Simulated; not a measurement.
**C11H13FHf: one molecule under many settings**

Aim: run C11H13FHf under a spread of inputs, and see what each costs and gives.

Program: an electronic-structure code, Gaussian basis. Level of theory: the settings change from run to run. These are calculated values, not measurements.

## (1) The geometry

The geometry comes from an earlier relaxation with PBE0-D4 in a triple-zeta def2 set; it is a stationary point, not always the lowest conformer. Hf takes a core potential in def2 sets; no spin-orbit term is included.

SMILES `[CH3][Hf]12345678([F])([C@H]9[C@@H]1[C@@H]2[C@@H]3[C@H]94)[C@H]1[C@@H]5[C@@H]6[C@@H]7[C@H]18`, 26 atoms, charge 0, spin multiplicity 1.

Atoms are counted from 1 here; the program's logs count them from 0.

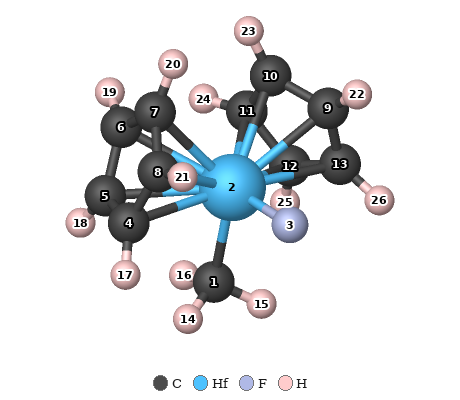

The structure; carbon dark grey, hafnium blue, fluorine light blue, hydrogen pink; atoms are numbered from 1 in the order of the file.

## (2) B97M-V/def2-TZVP

Set apart from the defaults: atoms shaken by 0.15 Å.

The input, in.yaml:

```yaml
crystal:
  periodic: [false, false, false]
  atoms:
    - {symbol: C, position_ang: [-1.333466, -2.105887, -0.271798]}
    - {symbol: Hf, position_ang: [-0.064985, -0.375552, 0.621917]}
    - {symbol: F, position_ang: [0.098373, -0.193143, 2.347947]}
    - {symbol: C, position_ang: [-2.263044, 1.047420, 0.822186]}
    - {symbol: C, position_ang: [-1.840753, 1.138572, -0.585805]}
    - {symbol: C, position_ang: [-0.960574, 2.099186, -1.078199]}
    - {symbol: C, position_ang: [-0.580266, 2.321497, 0.241445]}
    - {symbol: C, position_ang: [-1.188015, 1.933753, 1.507121]}
    - {symbol: C, position_ang: [2.627168, -0.560567, 0.601124]}
    - {symbol: C, position_ang: [2.497819, 0.299602, -0.404829]}
    - {symbol: C, position_ang: [1.713549, -0.238750, -1.500104]}
    - {symbol: C, position_ang: [1.618407, -1.523657, -1.102661]}
    - {symbol: C, position_ang: [2.088700, -1.290066, 0.200944]}
    - {symbol: H, position_ang: [-2.234070, -1.939229, 0.161563]}
    - {symbol: H, position_ang: [-0.806160, -2.834683, 0.122075]}
    - {symbol: H, position_ang: [-1.698670, -2.198118, -0.880398]}
    - {symbol: H, position_ang: [-2.910398, 0.815132, 1.243040]}
    - {symbol: H, position_ang: [-2.606947, 0.705056, -1.310231]}
    - {symbol: H, position_ang: [-0.177637, 2.009830, -1.837024]}
    - {symbol: H, position_ang: [0.301451, 2.811881, 0.368227]}
    - {symbol: H, position_ang: [-1.098353, 1.995560, 2.475229]}
    - {symbol: H, position_ang: [2.936391, 0.220078, 1.608712]}
    - {symbol: H, position_ang: [2.292548, 1.612580, -0.555969]}
    - {symbol: H, position_ang: [1.116129, -0.317288, -2.596731]}
    - {symbol: H, position_ang: [1.229133, -2.601085, -1.382359]}
    - {symbol: H, position_ang: [2.351636, -2.559603, 1.065846]}
basis:
  gaussian: {orbitals: def2-TZVP}
hamiltonian: {xc: {name: B97M-V}}
output: {forces: true}
```

The run is started by

```bash
dft run in.yaml --threads 11 --pin off --events-out ev --progress --plain --max-ram 174080MiB --backend cuda --devices 0, --max-vram 75GiB
```

What it wrote (excerpt; [...] marks lines left out):

```text
Functional definition: B97M-V
  name "B97M-V"
  cite "Mardirossian & Head-Gordon, J. Chem. Phys. 142, 074111 (2015) doi:10.1063/1.4907719"
  cite "Becke, J. Chem. Phys. 107, 8554 (1997) doi:10.1063/1.475007"
  cite "Vydrov & Van Voorhis, J. Chem. Phys. 133, 244103 (2010) doi:10.1063/1.3521275"
  # Of w^i u^j: cxij and so on, Table III.
[...]
  gx(w, u) = cx00 + cx01*u + cx02*u^2 + (cx10 + cx11*u)*w
  gss(w, u) = css00 + css02*u^2 + css10*w + (css32*w^3 + css42*w^4)*u^2
  gos(w, u) = cos00 + cos01*u + cos03*u^3 + cos10*w + cos32*w^3*u^2
[...]
      + integral(e_c_pw_mod_opposite_spin*gos(b97_w_opposite, b97_u_opposite)) + vv10(b, c)
3053 factors; their error is unknown
[...]
mean field -15622.45062550 eV, -574.1144712099 hartree, gradient 7.5e-5 eV, S^2 0.000000; 0 other end points of the search recorded, 0 dependent functions left out
[...]
reference -15622.45071385 eV, -574.1144744567 hartree; 50, 50 occupied and 440, 440 virtual orbitals, 3053 factors
Total energy: -15622.45071385 eV, -574.1144744567 hartree
Atom 0 at    -1.333466    -2.105887    -0.271798 Å, force    20.228025     9.731863    34.070729 eV/Å
Atom 1 at    -0.064985    -0.375552     0.621917 Å, force    -1.213386     2.104186    -8.840245 eV/Å
Atom 2 at     0.098373    -0.193143     2.347947 Å, force     0.747157    -0.752100     6.775555 eV/Å
Atom 3 at    -2.263044     1.047420     0.822186 Å, force    22.638312     9.301043   -11.716175 eV/Å
[...]
Atom 10 at     1.713549    -0.238750    -1.500104 Å, force    -1.636406    -1.438471    -4.241117 eV/Å
Atom 11 at     1.618407    -1.523657    -1.102661 Å, force    -1.989685    -4.626179     2.033327 eV/Å
Atom 12 at     2.088700    -1.290066     0.200944 Å, force   -26.899919   -51.061356   -15.218823 eV/Å
Atom 13 at    -2.234070    -1.939229     0.161563 Å, force    -2.641392     0.337623     3.495444 eV/Å
Atom 14 at    -0.806160    -2.834683     0.122075 Å, force     1.835852    -4.120816     1.603472 eV/Å
Atom 15 at    -1.698670    -2.198118    -0.880398 Å, force   -18.947788    -5.755434   -37.793915 eV/Å
Atom 16 at    -2.910398     0.815132     1.243040 Å, force   -18.844654    -7.525967    10.884643 eV/Å
Atom 17 at    -2.606947     0.705056    -1.310231 Å, force     0.987559    -0.137607     0.860153 eV/Å
Atom 18 at    -0.177637     2.009830    -1.837024 Å, force    -0.963552     0.436101    -0.042674 eV/Å
Atom 19 at     0.301451     2.811881     0.368227 Å, force     2.782845     1.879488     0.438694 eV/Å
Atom 20 at    -1.098353     1.995560     2.475229 Å, force     1.183033     1.028848     4.637919 eV/Å
Atom 21 at     2.936391     0.220078     1.608712 Å, force    -0.576306    -3.497730    -2.184688 eV/Å
Atom 22 at     2.292548     1.612580    -0.555969 Å, force     1.528637    -3.468870     1.565728 eV/Å
Atom 23 at     1.116129    -0.317288    -2.596731 Å, force     2.322096     2.454177     2.593463 eV/Å
Atom 24 at     1.229133    -2.601085    -1.382359 Å, force     0.830444     2.969284     0.053323 eV/Å
Atom 25 at     2.351636    -2.559603     1.065846 Å, force    -1.150510     1.554275    -1.660762 eV/Å
Dipole moment:    -0.009774     0.104059     0.018268 e Å
```

Wall time 5 s (1 × H100 with 11 threads of AMD EPYC 7R13, shared host); peak host memory 1.3 GiB.

Largest force 59.687 eV/Å, dipole 0.51 D.

## (3) revPBE/x2c-TZVPPall

Options: a point charge of 0.50 e beside it, relativity set to none.

The input, in.yaml:

```yaml
crystal:
  periodic: [false, false, false]
  atoms:
    - {symbol: C, position_ang: [-1.382407, -1.899430, -0.069152]}
    - {symbol: Hf, position_ang: [-0.025378, -0.172609, 0.476799]}
    - {symbol: F, position_ang: [0.110100, -0.518858, 2.377860]}
    - {symbol: C, position_ang: [-2.204892, 1.098926, 0.808202]}
    - {symbol: C, position_ang: [-1.992292, 1.041281, -0.589358]}
    - {symbol: C, position_ang: [-0.844527, 1.796514, -0.885392]}
    - {symbol: C, position_ang: [-0.334928, 2.311493, 0.332605]}
    - {symbol: C, position_ang: [-1.194631, 1.895786, 1.371152]}
    - {symbol: C, position_ang: [2.495540, -0.300283, 0.534546]}
    - {symbol: C, position_ang: [2.167412, 0.465527, -0.602821]}
    - {symbol: C, position_ang: [1.514615, -0.382621, -1.525918]}
    - {symbol: C, position_ang: [1.444312, -1.670639, -0.956392]}
    - {symbol: C, position_ang: [2.045888, -1.618861, 0.317414]}
    - {symbol: H, position_ang: [-2.348503, -1.800646, 0.437003]}
    - {symbol: H, position_ang: [-0.933128, -2.841833, 0.263637]}
    - {symbol: H, position_ang: [-1.587934, -2.000807, -1.140120]}
    - {symbol: H, position_ang: [-2.991370, 0.595699, 1.350376]}
    - {symbol: H, position_ang: [-2.600377, 0.501128, -1.298813]}
    - {symbol: H, position_ang: [-0.422022, 1.954797, -1.866214]}
    - {symbol: H, position_ang: [0.533639, 2.943574, 0.443582]}
    - {symbol: H, position_ang: [-1.059106, 2.095487, 2.423486]}
    - {symbol: H, position_ang: [2.973446, 0.065714, 1.431660]}
    - {symbol: H, position_ang: [2.385855, 1.513082, -0.746635]}
    - {symbol: H, position_ang: [1.141074, -0.099041, -2.498951]}
    - {symbol: H, position_ang: [0.996043, -2.539756, -1.411652]}
    - {symbol: H, position_ang: [2.113570, -2.433594, 1.023095]}
basis:
  gaussian: {orbitals: x2c-TZVPPall, point_charges: [{charge: 0.50, position_ang: [7.333, -0.881, 0.377]}]}
hamiltonian: {xc: {name: revPBE}, pseudopotentials: {relativity: none}}
output: {forces: true}
```

Same command.

What it wrote (excerpt; [...] marks lines left out):

```text
Functional definition: revPBE
  name "revPBE"
  cite "Zhang & Yang, Phys. Rev. Lett. 80, 890 (1998) doi:10.1103/PhysRevLett.80.890"
  cite "Perdew, Burke & Ernzerhof, Phys. Rev. Lett. 77, 3865 (1996) doi:10.1103/PhysRevLett.77.3865"
[...]
3722 factors; their error is unknown
[...]
mean field -393215.30434859 eV, -14450.3959039047 hartree, gradient 4.8e-5 eV, S^2 0.000000; 0 other end points of the search recorded, 0 dependent functions left out
[...]
reference -393215.30445306 eV, -14450.3959077439 hartree; 80, 80 occupied and 571, 571 virtual orbitals, 3722 factors
WARN: the results are in doubt because the basis set is contracted for relativity, which is off
Total energy: -393215.30445306 eV, -14450.3959077439 hartree
Atom 0 at    -1.382407    -1.899430    -0.069152 Å, force     1.172219     1.494257     0.451452 eV/Å
Atom 1 at    -0.025378    -0.172609     0.476799 Å, force     0.431756     2.273096    -2.613912 eV/Å
[...]
Atom 17 at    -2.600377     0.501128    -1.298813 Å, force    -0.124734    -0.015895    -0.161625 eV/Å
Atom 18 at    -0.422022     1.954797    -1.866214 Å, force     0.043246     0.012300    -0.160747 eV/Å
Atom 19 at     0.533639     2.943574     0.443582 Å, force     0.079961     0.182391     0.053523 eV/Å
Atom 20 at    -1.059106     2.095487     2.423486 Å, force     0.015984     0.032258     0.208541 eV/Å
Atom 21 at     2.973446     0.065714     1.431660 Å, force     0.093903     0.111209     0.163237 eV/Å
Atom 22 at     2.385855     1.513082    -0.746635 Å, force     0.038208     0.159962    -0.039136 eV/Å
Atom 23 at     1.141074    -0.099041    -2.498951 Å, force    -0.035229     0.019484    -0.145330 eV/Å
Atom 24 at     0.996043    -2.539756    -1.411652 Å, force    -0.103248    -0.140314    -0.073318 eV/Å
Atom 25 at     2.113570    -2.433594     1.023095 Å, force     0.129473    -0.182047     0.035401 eV/Å
Dipole moment:    -0.113472     0.316642    -0.372487 e Å
In doubt: the basis set is contracted for relativity, which is off
```

It took 7.5 s on 1 × H100 with 11 threads of AMD EPYC 7R13, shared host; peak host memory 1.3 GiB.

Largest force 3.491 eV/Å, dipole 2.41 D. The log holds a warning on this run.

## (4) SPW92/x2c-TZVPPall

This run has a point charge of 0.50 e beside it.

in.yaml, as its differences from that of step 3:

```diff
@@ -30,4 +30,4 @@
 basis:
-  gaussian: {orbitals: x2c-TZVPPall, point_charges: [{charge: 0.50, position_ang: [7.333, -0.881, 0.377]}]}
-hamiltonian: {xc: {name: revPBE}, pseudopotentials: {relativity: none}}
+  gaussian: {orbitals: x2c-TZVPPall, point_charges: [{charge: 0.50, position_ang: [6.066, -0.350, 0.933]}]}
+hamiltonian: {xc: {name: SPW92}}
 output: {forces: true}
```

Same command.

What it wrote (excerpt; [...] marks lines left out):

```text
Functional definition: SPW92
  name "SPW92"
  cite "Dirac, Proc. Camb. Phil. Soc. 26, 376 (1930) doi:10.1017/S0305004100016108"
  cite "Slater, Phys. Rev. 81, 385 (1951) doi:10.1103/PhysRev.81.385"
  cite "Perdew & Wang, Phys. Rev. B 45, 13244 (1992) doi:10.1103/PhysRevB.45.13244"
[...]
3698 factors; their error is unknown
[...]
mean field -424316.90291027 eV, -15593.3585696257 hartree, gradient 4.3e-5 eV, S^2 0.000000; 0 other end points of the search recorded, 0 dependent functions left out
[...]
reference -424316.90298138 eV, -15593.3585722389 hartree; 80, 80 occupied and 571, 571 virtual orbitals, 3698 factors
Total energy: -424316.90298138 eV, -15593.3585722389 hartree
Relativity: scalar
Atom 0 at    -1.382407    -1.899430    -0.069152 Å, force     0.506242     0.619357     0.177761 eV/Å
[...]
Atom 16 at    -2.991370     0.595699     1.350376 Å, force    -0.255230    -0.160239     0.170244 eV/Å
Atom 17 at    -2.600377     0.501128    -1.298813 Å, force    -0.200256    -0.180312    -0.225597 eV/Å
Atom 18 at    -0.422022     1.954797    -1.866214 Å, force     0.134855     0.049731    -0.322488 eV/Å
Atom 19 at     0.533639     2.943574     0.443582 Å, force     0.273293     0.209030     0.032687 eV/Å
Atom 20 at    -1.059106     2.095487     2.423486 Å, force     0.036905     0.061583     0.336841 eV/Å
Atom 21 at     2.973446     0.065714     1.431660 Å, force     0.041285     0.156284     0.367627 eV/Å
Atom 22 at     2.385855     1.513082    -0.746635 Å, force     0.016147     0.355344    -0.045877 eV/Å
Atom 23 at     1.141074    -0.099041    -2.498951 Å, force    -0.134004     0.105321    -0.285200 eV/Å
Atom 24 at     0.996043    -2.539756    -1.411652 Å, force    -0.174771    -0.282626    -0.128645 eV/Å
Atom 25 at     2.113570    -2.433594     1.023095 Å, force    -0.017930    -0.261501     0.228887 eV/Å
Dipole moment:    -0.227036     0.300791    -0.433499 e Å
```

Wall time 7 s (1 × H100 with 11 threads of AMD EPYC 7R13, shared host); peak host memory 1.4 GiB.

Largest force 0.874 eV/Å, dipole 2.76 D.

## (5) wB97X-V/def2-TZVPD

Options: atoms shaken by 0.08 Å, high accuracy, the search for lower states set to full.

The input, in.yaml:

```yaml
crystal:
  periodic: [false, false, false]
  atoms:
    - {symbol: C, position_ang: [-1.479630, -1.957538, 0.029091]}
    - {symbol: Hf, position_ang: [-0.031588, -0.155607, 0.350007]}
    - {symbol: F, position_ang: [0.149162, -0.526169, 2.376836]}
    - {symbol: C, position_ang: [-2.250321, 1.042543, 0.797540]}
    - {symbol: C, position_ang: [-2.023579, 0.916127, -0.614050]}
    - {symbol: C, position_ang: [-0.963876, 1.957966, -0.775845]}
    - {symbol: C, position_ang: [-0.364351, 2.299126, 0.256657]}
    - {symbol: C, position_ang: [-1.285598, 1.993021, 1.276024]}
    - {symbol: C, position_ang: [2.557273, -0.371465, 0.588388]}
    - {symbol: C, position_ang: [2.071531, 0.392946, -0.608350]}
    - {symbol: C, position_ang: [1.353013, -0.423963, -1.488654]}
    - {symbol: C, position_ang: [1.705542, -1.730723, -0.942631]}
    - {symbol: C, position_ang: [2.020976, -1.585372, 0.310768]}
    - {symbol: H, position_ang: [-2.226867, -1.772125, 0.328918]}
    - {symbol: H, position_ang: [-0.909585, -2.764818, 0.434812]}
    - {symbol: H, position_ang: [-1.628050, -2.042990, -1.033967]}
    - {symbol: H, position_ang: [-2.984970, 0.544985, 1.333598]}
    - {symbol: H, position_ang: [-2.627234, 0.440992, -1.277861]}
    - {symbol: H, position_ang: [-0.336045, 1.868773, -1.874567]}
    - {symbol: H, position_ang: [0.470309, 2.876009, 0.477704]}
    - {symbol: H, position_ang: [-1.144168, 2.209316, 2.425399]}
    - {symbol: H, position_ang: [3.001150, 0.074745, 1.401612]}
    - {symbol: H, position_ang: [2.441118, 1.616828, -0.736259]}
    - {symbol: H, position_ang: [1.100830, -0.037753, -2.409528]}
    - {symbol: H, position_ang: [1.199610, -2.525620, -1.456747]}
    - {symbol: H, position_ang: [2.043495, -2.339603, 1.025032]}
basis:
  gaussian: {orbitals: def2-TZVPD}
hamiltonian: {xc: {name: wB97X-V}}
accuracy: high
scf: {lower_state_search: full}
```

The command is unchanged.

What it wrote (excerpt; [...] marks lines left out):

```text
Functional definition: wB97X-V
  name "wB97X-V"
  cite "Mardirossian & Head-Gordon, Phys. Chem. Chem. Phys. 16, 9904 (2014) doi:10.1039/C3CP54374A"
  cite "Becke, J. Chem. Phys. 107, 8554 (1997) doi:10.1063/1.475007"
  cite "Vydrov & Van Voorhis, J. Chem. Phys. 133, 244103 (2010) doi:10.1063/1.3521275"
[...]
      + integral(e_c_pw_opposite_spin*poly(b97_u_opposite, cos0, cos1)) + vv10(b, c)
9954 factors; integrals over basis functions are off by at most 2.0e-6 eV
1131 factors; integrals over basis functions are off by at most 1.1e-7 eV
[...]
mean field -15640.08430226 eV, -574.7624968782 hartree, gradient 2.3e-8 eV, S^2 0.000000; 3 other end points of the search recorded, 0 dependent functions left out
reference -15640.08430185 eV, -574.7624968633 hartree; 50, 50 occupied and 557, 557 virtual orbitals, 9954 factors
Total energy: -15640.08430185 eV, -574.7624968633 hartree
```

It took 31 s on 1 × H100 with 11 threads of AMD EPYC 7R13, shared host; peak host memory 2.9 GiB.

## (6) MP2/def2-SVP

This run has a grid of angular degree 23, a point charge of -1.00 e beside it, the search for lower states set to off.

The input, in.yaml:

```yaml
crystal:
  periodic: [false, false, false]
  atoms:
    - {symbol: C, position_ang: [-1.382407, -1.899430, -0.069152]}
    - {symbol: Hf, position_ang: [-0.025378, -0.172609, 0.476799]}
    - {symbol: F, position_ang: [0.110100, -0.518858, 2.377860]}
    - {symbol: C, position_ang: [-2.204892, 1.098926, 0.808202]}
    - {symbol: C, position_ang: [-1.992292, 1.041281, -0.589358]}
    - {symbol: C, position_ang: [-0.844527, 1.796514, -0.885392]}
    - {symbol: C, position_ang: [-0.334928, 2.311493, 0.332605]}
    - {symbol: C, position_ang: [-1.194631, 1.895786, 1.371152]}
    - {symbol: C, position_ang: [2.495540, -0.300283, 0.534546]}
    - {symbol: C, position_ang: [2.167412, 0.465527, -0.602821]}
    - {symbol: C, position_ang: [1.514615, -0.382621, -1.525918]}
    - {symbol: C, position_ang: [1.444312, -1.670639, -0.956392]}
    - {symbol: C, position_ang: [2.045888, -1.618861, 0.317414]}
    - {symbol: H, position_ang: [-2.348503, -1.800646, 0.437003]}
    - {symbol: H, position_ang: [-0.933128, -2.841833, 0.263637]}
    - {symbol: H, position_ang: [-1.587934, -2.000807, -1.140120]}
    - {symbol: H, position_ang: [-2.991370, 0.595699, 1.350376]}
    - {symbol: H, position_ang: [-2.600377, 0.501128, -1.298813]}
    - {symbol: H, position_ang: [-0.422022, 1.954797, -1.866214]}
    - {symbol: H, position_ang: [0.533639, 2.943574, 0.443582]}
    - {symbol: H, position_ang: [-1.059106, 2.095487, 2.423486]}
    - {symbol: H, position_ang: [2.973446, 0.065714, 1.431660]}
    - {symbol: H, position_ang: [2.385855, 1.513082, -0.746635]}
    - {symbol: H, position_ang: [1.141074, -0.099041, -2.498951]}
    - {symbol: H, position_ang: [0.996043, -2.539756, -1.411652]}
    - {symbol: H, position_ang: [2.113570, -2.433594, 1.023095]}
basis:
  gaussian: {orbitals: def2-SVP, final_grid: {core_spheres: 8, valence_spheres: 7, degree: 23}, point_charges: [{charge: -1.00, position_ang: [5.936, 0.935, 0.499]}]}
hamiltonian: {xc: {name: HF}}
correlation: {method: mp2}
scf: {lower_state_search: off}
output: {forces: true}
```

The run is started by

```bash
dft run in.yaml --threads 11 --pin off --events-out ev --progress --plain --max-ram 174080MiB --backend cpu
```

What it wrote (excerpt; [...] marks lines left out):

```text
Functional definition: HF
  name "HF"
  cite "Fock, Z. Phys. 61, 126 (1930) doi:10.1007/BF01340294"
  parent pbe
[...]
2722 factors; integrals over basis functions are off by at most 1.5e-3 eV
[...]
mean field -15531.04325353 eV, -570.7553122480 hartree, gradient 2.2e-6 eV, S^2 0.000000; 0 other end points of the search recorded, 0 dependent functions left out
12 core orbitals not correlated: weight in the atoms' cores, before any rotation towards them, 1.000 or more for the frozen orbitals, at most 0.000 for the correlated occupied ones
reference -15531.04325353 eV, -570.7553122480 hartree; 38, 38 occupied and 215, 215 virtual orbitals, 2722 factors
second order -52.73987487 eV of doubles, -0.00000000 eV of singles
[...]
Total energy: -15583.78312840 eV, -572.6934669010 hartree
Atom 0 at    -1.382407    -1.899430    -0.069152 Å, force     0.105400     0.171801     0.037472 eV/Å
[...]
Atom 17 at    -2.600377     0.501128    -1.298813 Å, force    -0.235691    -0.177469    -0.258629 eV/Å
Atom 18 at    -0.422022     1.954797    -1.866214 Å, force     0.150438     0.079055    -0.339150 eV/Å
Atom 19 at     0.533639     2.943574     0.443582 Å, force     0.315996     0.215501     0.036676 eV/Å
Atom 20 at    -1.059106     2.095487     2.423486 Å, force     0.049300     0.089760     0.368709 eV/Å
Atom 21 at     2.973446     0.065714     1.431660 Å, force     0.401954     0.158377     0.167153 eV/Å
Atom 22 at     2.385855     1.513082    -0.746635 Å, force     0.252761     0.300461    -0.029741 eV/Å
Atom 23 at     1.141074    -0.099041    -2.498951 Å, force    -0.075341     0.080645    -0.390611 eV/Å
Atom 24 at     0.996043    -2.539756    -1.411652 Å, force    -0.110189    -0.330137    -0.193980 eV/Å
Atom 25 at     2.113570    -2.433594     1.023095 Å, force     0.076040    -0.292400     0.236915 eV/Å
Dipole moment:     0.737214     0.438257    -0.343467 e Å
Checks for a lower state left out: starts, cluster_reference, orbital_swaps, neighbouring_geometries, increment
```

Run time: 14 s. Hardware: 11 threads of AMD EPYC 7R13, shared host; peak memory 1.4 GiB.

Largest force 1.013 eV/Å, dipole 4.44 D.

## (7) RPA/def2-TZVP

in.yaml, as its differences from that of step 6:

```diff
@@ -30,6 +30,4 @@
 basis:
-  gaussian: {orbitals: def2-SVP, final_grid: {core_spheres: 8, valence_spheres: 7, degree: 23}, point_charges: [{charge: -1.00, position_ang: [5.936, 0.935, 0.499]}]}
+  gaussian: {orbitals: def2-TZVP}
 hamiltonian: {xc: {name: HF}}
-correlation: {method: mp2}
-scf: {lower_state_search: off}
-output: {forces: true}
+correlation: {method: rpa}
```

The run is started by

```bash
dft run in.yaml --threads 11 --pin off --events-out ev --progress --plain --max-ram 174080MiB --backend cuda --devices 0, --max-vram 75GiB
```

What it wrote:

```text
Functional definition: HF
  name "HF"
  cite "Fock, Z. Phys. 61, 126 (1930) doi:10.1007/BF01340294"
  parent pbe
  exchange = exact_x
  correlation = 0
3392 factors; integrals over basis functions are off by at most 1.2e-3 eV
mean field evaluation 1: about -15534.8784 eV, gradient 6.8e1 eV
mean field evaluation 2: about -15535.5896 eV, gradient 6.8e1 eV
mean field evaluation 4: about -15546.9716 eV, gradient 7.6e0 eV
mean field evaluation 8: about -15547.1558 eV, gradient 6.2e-1 eV
mean field evaluation 16: about -15547.1571 eV, gradient 3.1e-6 eV
mean field -15547.15706629 eV, -571.3474839446 hartree, gradient 3.1e-6 eV, S^2 0.000000; 0 other end points of the search recorded, 0 dependent functions left out
12 core orbitals not correlated: weight in the atoms' cores, before any rotation towards them, 1.000 or more for the frozen orbitals, at most 0.000 for the correlated occupied ones
reference -15547.15706629 eV, -571.3474839446 hartree; 38, 38 occupied and 440, 440 virtual orbitals, 3392 factors
Total energy: -15619.30430367 eV, -573.9988460152 hartree
```

It took 9 s on 1 × H100 with 11 threads of AMD EPYC 7R13, shared host; peak host memory 3.2 GiB.

(Continued in part 2 of 2.)
